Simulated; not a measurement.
# CH3Na: single points with varied inputs, part 2 of 2

Gaussian basis; the settings change from run to run. Earlier steps stand in the parts before.

**7. HF/aug-pcseg-2**

This run has atoms shaken by 0.08 Å, finite nuclei.

Contents of in.yaml:

```yaml
crystal:
  periodic: [false, false, false]
  atoms:
    - {symbol: C, position_ang: [-0.191032, -0.128593, -0.228164]}
    - {symbol: Na, position_ang: [0.997470, 0.551972, 1.717108]}
    - {symbol: H, position_ang: [-0.033102, -1.038225, -0.500135]}
    - {symbol: H, position_ang: [-1.258322, 0.200306, -0.149486]}
    - {symbol: H, position_ang: [0.285271, 0.521936, -1.032034]}
basis:
  gaussian: {orbitals: aug-pcseg-2, nuclear_model: gaussian}
hamiltonian: {xc: {name: HF}}
output: {forces: true}
```

On the command line:

```console
$ dft run in.yaml --threads 2 --pin off --events-out ev --progress --plain --max-ram 22528MiB --backend cpu
```

What it wrote:

```text
Functional definition: HF
  name "HF"
  cite "Fock, Z. Phys. 61, 126 (1930) doi:10.1007/BF01340294"
  parent pbe
  exchange = exact_x
  correlation = 0
766 factors; their error is unknown
mean field evaluation 1: about -5476.8413 eV, gradient 3.7e1 eV
mean field evaluation 2: about -5479.1618 eV, gradient 2.2e1 eV
mean field evaluation 4: about -5480.4651 eV, gradient 5.8e-1 eV
mean field evaluation 8: about -5480.6352 eV, gradient 3.4e-1 eV
mean field -5480.63536491 eV, -201.4096347525 hartree, gradient 1.3e-5 eV, S^2 0.000000; 0 other end points of the search recorded, 0 dependent functions left out
the calculation of the forces begins
reference -5480.63536491 eV, -201.4096347525 hartree; 10, 10 occupied and 133, 133 virtual orbitals, 766 factors
Total energy: -5480.63536491 eV, -201.4096347525 hartree
Atom 0 at    -0.191032    -0.128593    -0.228164 Å, force    -0.659171     7.327808     0.827338 eV/Å
Atom 1 at     0.997470     0.551972     1.717108 Å, force    -0.097254    -0.074135    -0.108553 eV/Å
Atom 2 at    -0.033102    -1.038225    -0.500135 Å, force     0.402038    -5.886931    -1.527181 eV/Å
Atom 3 at    -1.258322     0.200306    -0.149486 Å, force     0.972093    -0.748129    -0.168225 eV/Å
Atom 4 at     0.285271     0.521936    -1.032034 Å, force    -0.617706    -0.618613     0.976619 eV/Å
Dipole moment:     0.740414     0.430672     1.166036 e Å
```

Run time: 0.6 s. Hardware: 2 threads of AMD EPYC 7R13, shared host.

Largest force 7.404 eV/Å, dipole 6.95 D.

**8. revPBE/cc-pVTZ**

This run has charge -1, multiplicity 2, a grid of angular degree 23, relativity set to none, high accuracy.

Contents of in.yaml:

```yaml
crystal:
  periodic: [false, false, false]
  atoms:
    - {symbol: C, position_ang: [-0.098712, -0.066636, -0.202637]}
    - {symbol: Na, position_ang: [0.994624, 0.455411, 1.752737]}
    - {symbol: H, position_ang: [-0.020200, -1.137974, -0.414189]}
    - {symbol: H, position_ang: [-1.160018, 0.192878, -0.132206]}
    - {symbol: H, position_ang: [0.334205, 0.482620, -1.045005]}
basis:
  gaussian: {orbitals: cc-pVTZ, final_grid: {core_spheres: 8, valence_spheres: 7, degree: 23}}
total_charge: -1
magnetization: {spin_polarized: true, initial_magnetization: 1}
hamiltonian: {xc: {name: revPBE}, pseudopotentials: {relativity: none}}
accuracy: high
output: {forces: true}
```

Launched as before.

What it wrote:

```text
Functional definition: revPBE
  name "revPBE"
  cite "Zhang & Yang, Phys. Rev. Lett. 80, 890 (1998) doi:10.1103/PhysRevLett.80.890"
  cite "Perdew, Burke & Ernzerhof, Phys. Rev. Lett. 77, 3865 (1996) doi:10.1103/PhysRevLett.77.3865"
  parameter kappa = 1.245
  parameter beta = 0.06672455060314922
  exchange = pbe_x(kappa = kappa, mu = beta*pi^2/3)
  correlation = pbe_c(beta = beta)
1773 factors; integrals over basis functions are off by at most 3.0e-9 eV
mean field evaluation 1: about -5498.8485 eV, gradient 1.8e1 eV
mean field evaluation 2: about -5476.6132 eV, gradient 4.6e1 eV
mean field evaluation 4: about -5500.4761 eV, gradient 2.1e0 eV
mean field evaluation 8: about -5500.5229 eV, gradient 1.2e-1 eV
mean field evaluation 16: about -5500.5230 eV, gradient 5.0e-5 eV
mean field evaluation 32: about -5494.5374 eV, gradient 1.6e1 eV
mean field evaluation 64: about -5499.9797 eV, gradient 1.5e-1 eV
mean field -5500.52304333 eV, -202.1404934540 hartree, gradient 9.2e-8 eV, S^2 0.751741; 6 other end points of the search recorded, 0 dependent functions left out
the calculation of the forces begins
reference -5500.52304858 eV, -202.1404936470 hartree; 11, 10 occupied and 95, 96 virtual orbitals, 1773 factors
Total energy: -5500.52304858 eV, -202.1404936470 hartree
Atom 0 at    -0.098712    -0.066636    -0.202637 Å, force    -0.025969    -0.013652    -0.046943 eV/Å
Atom 1 at     0.994624     0.455411     1.752737 Å, force     0.327557     0.157402     0.586143 eV/Å
Atom 2 at    -0.020200    -1.137974    -0.414189 Å, force    -0.016716    -0.365520    -0.143361 eV/Å
Atom 3 at    -1.160018     0.192878    -0.132206 Å, force    -0.384069     0.064035    -0.050321 eV/Å
Atom 4 at     0.334205     0.482620    -1.045005 Å, force     0.099197     0.157735    -0.345518 eV/Å
Dipole moment:    -0.580868    -0.277073    -1.038743 e Å
```

It took 4 s on 2 threads of AMD EPYC 7R13, shared host.

Largest force 0.690 eV/Å, ⟨S²⟩ 0.752.

**9. LC-wPBE/x2c-TZVPPall**

Options: atoms shaken by 0.15 Å.

Contents of in.yaml:

```yaml
crystal:
  periodic: [false, false, false]
  atoms:
    - {symbol: C, position_ang: [-0.024407, 0.004080, -0.106356]}
    - {symbol: Na, position_ang: [1.156592, 0.618680, 1.998546]}
    - {symbol: H, position_ang: [-0.059524, -1.151352, -0.264148]}
    - {symbol: H, position_ang: [-1.007648, 0.102338, -0.141838]}
    - {symbol: H, position_ang: [0.544672, 0.614262, -0.770959]}
basis:
  gaussian: {orbitals: x2c-TZVPPall}
hamiltonian: {xc: {name: LC-wPBE}}
output: {forces: true}
```

The command is unchanged.

What it wrote:

```text
Functional definition: LC-wPBE
  name "LC-wPBE"
  cite "Vydrov & Scuseria, J. Chem. Phys. 125, 234109 (2006) doi:10.1063/1.2409292"
  cite "Heyd & Scuseria, J. Chem. Phys. 120, 7274 (2004) doi:10.1063/1.1668634"
  cite "Ernzerhof & Perdew, J. Chem. Phys. 109, 3313 (1998) doi:10.1063/1.476928"
  cite "Perdew, Burke & Ernzerhof, Phys. Rev. Lett. 77, 3865 (1996) doi:10.1103/PhysRevLett.77.3865"
  parent pbe
  parameter omega = 0.4/bohr
  exchange = pbe_x_sr(omega) + exact_x_lr(omega)
  correlation = pbe_c
634 factors; their error is unknown
283 factors; integrals over basis functions are off by at most 3.4e-5 eV
mean field evaluation 1: about -5499.0413 eV, gradient 4.7e1 eV
mean field evaluation 2: about -5498.2505 eV, gradient 4.6e1 eV
mean field evaluation 4: about -5504.5640 eV, gradient 6.5e-1 eV
mean field evaluation 8: about -5504.5567 eV, gradient 2.7e-1 eV
mean field evaluation 16: about -5504.5569 eV, gradient 1.4e-5 eV
mean field -5504.55687902 eV, -202.2887341813 hartree, gradient 1.4e-5 eV, S^2 0.000000; 0 other end points of the search recorded, 0 dependent functions left out
the calculation of the forces begins
reference -5504.55687903 eV, -202.2887341816 hartree; 10, 10 occupied and 95, 95 virtual orbitals, 634 factors
Total energy: -5504.55687903 eV, -202.2887341816 hartree
Relativity: scalar
Atom 0 at    -0.024407     0.004080    -0.106356 Å, force     3.619360    -3.206500     1.877706 eV/Å
Atom 1 at     1.156592     0.618680     1.998546 Å, force    -0.466566    -0.264796    -0.608390 eV/Å
Atom 2 at    -0.059524    -1.151352    -0.264148 Å, force     1.260700     1.846253    -0.119057 eV/Å
Atom 3 at    -1.007648     0.102338    -0.141838 Å, force    -4.587018     1.697752    -0.151608 eV/Å
Atom 4 at     0.544672     0.614262    -0.770959 Å, force     0.173524    -0.072709    -0.998652 eV/Å
Dipole moment:     0.735564     0.410130     1.180822 e Å
```

Wall time 0.9 s (2 threads of AMD EPYC 7R13, shared host).

Largest force 5.187 eV/Å, dipole 6.97 D.

**10. PBE0/ANO-RCC-VTZP**

This run has D3(BJ) with three-body dispersion.

Contents of in.yaml:

```yaml
crystal:
  periodic: [false, false, false]
  atoms:
    - {symbol: C, position_ang: [-0.098712, -0.066636, -0.202637]}
    - {symbol: Na, position_ang: [0.994624, 0.455411, 1.752737]}
    - {symbol: H, position_ang: [-0.020200, -1.137974, -0.414189]}
    - {symbol: H, position_ang: [-1.160018, 0.192878, -0.132206]}
    - {symbol: H, position_ang: [0.334205, 0.482620, -1.045005]}
basis:
  gaussian: {orbitals: ANO-RCC-VTZP}
hamiltonian: {xc: {name: PBE0}, dispersion: d3bjatm}
output: {forces: true}
```

Launched as before.

What it wrote:

```text
Functional definition: PBE0
  name "PBE0"
  cite "Adamo & Barone, J. Chem. Phys. 110, 6158 (1999) doi:10.1063/1.478522"
  cite "Perdew, Burke & Ernzerhof, Phys. Rev. Lett. 77, 3865 (1996) doi:10.1103/PhysRevLett.77.3865"
  parent pbe
  parameter a = 0.25
  parameter kappa = 0.804
  parameter beta = 0.06672455060314922
  exchange = (1 - a)*pbe_x(kappa = kappa, mu = beta*pi^2/3) + a*exact_x
  correlation = pbe_c(beta = beta)
758 factors; their error is unknown
mean field evaluation 1: about -5494.6933 eV, gradient 6.0e1 eV
mean field evaluation 2: about -5468.8220 eV, gradient 8.5e1 eV
mean field evaluation 4: about -5503.6964 eV, gradient 2.8e0 eV
mean field evaluation 8: about -5503.7339 eV, gradient 1.6e-1 eV
mean field evaluation 16: about -5503.7340 eV, gradient 5.9e-5 eV
mean field -5503.73395126 eV, -202.2584921441 hartree, gradient 5.9e-5 eV, S^2 0.000000; 0 other end points of the search recorded, 0 dependent functions left out
the calculation of the forces begins
reference -5503.73400043 eV, -202.2584939511 hartree; 10, 10 occupied and 96, 96 virtual orbitals, 758 factors
Total energy: -5503.77662624 eV, -202.2600604204 hartree
Relativity: scalar
Atom 0 at    -0.098712    -0.066636    -0.202637 Å, force    -0.016487    -0.007942    -0.029654 eV/Å
Atom 1 at     0.994624     0.455411     1.752737 Å, force     0.000671     0.000330     0.001224 eV/Å
Atom 2 at    -0.020200    -1.137974    -0.414189 Å, force    -0.000604     0.024640     0.006862 eV/Å
Atom 3 at    -1.160018     0.192878    -0.132206 Å, force     0.024968    -0.005259     0.000545 eV/Å
Atom 4 at     0.334205     0.482620    -1.045005 Å, force    -0.008549    -0.011770     0.021023 eV/Å
Dipole moment:     0.575857     0.274956     1.029873 e Å
```

Wall time 1.6 s (2 threads of AMD EPYC 7R13, shared host).

Largest force 0.035 eV/Å, dipole 5.82 D.

**11. The runs in one table**

```
               level  charge  multiplicity  geometry  functions  energy (eV)    time
       HSE06/pcseg-2       0             1   relaxed         91    -5497.258   1.9 s
       HSE06/pcseg-2       0             1   relaxed         91    -5497.260   0.6 s
  PBEsol/aug-pcseg-2       0             1   relaxed        143    -5481.473   0.9 s
        SVWN5/6-31G*       0             1   relaxed         40    -5467.001  0.25 s
 revPBE/ANO-RCC-VTZP       0             3    shaken        106    -5504.057   3.4 s
      HF/aug-pcseg-2       0             1    shaken        143    -5480.635   0.6 s
      revPBE/cc-pVTZ      -1             2   relaxed        106    -5500.523     4 s
LC-wPBE/x2c-TZVPPall       0             1    shaken        105    -5504.557   0.9 s
   PBE0/ANO-RCC-VTZP       0             1   relaxed        106    -5503.777   1.6 s
```

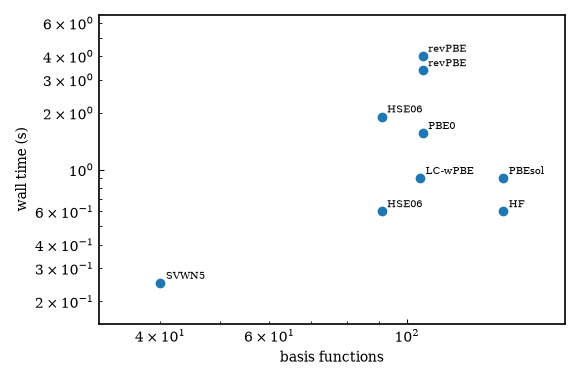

Wall time against the number of basis functions (shared host).

**12. Summary of results**

This closing draws on all 2 parts.

| quantity | value |
| --- | --- |
| runs | 9 |
| quickest | SVWN5/6-31G*, 0.25 s |
| slowest | revPBE/cc-pVTZ, 4 s |
| spread of total energies, same state and geometry | 36.8 eV |
| dipole, same state and geometry | 4.18 to 5.82 D |

What this shows: Run time spans a factor of 16, from SVWN5/6-31G* to revPBE/cc-pVTZ. The jobs differ in tasks and options as well as level. The totals spread over 37 eV; they can't be compared across methods or bases. Some of these runs are scalar-relativistic and others not, which shifts the totals of all-electron atoms past neon by eV; core potentials, where a basis has them, take the core out of the total altogether. At the PBE0-D4/def2-TZVP geometry and in the same state, runs without warnings or point charges leave forces up to 0.34 eV/Å (SVWN5/6-31G*), against 7.4 eV/Å where the atoms were moved. At that geometry and state the dipole changes by 39 % between the lowest and highest value.
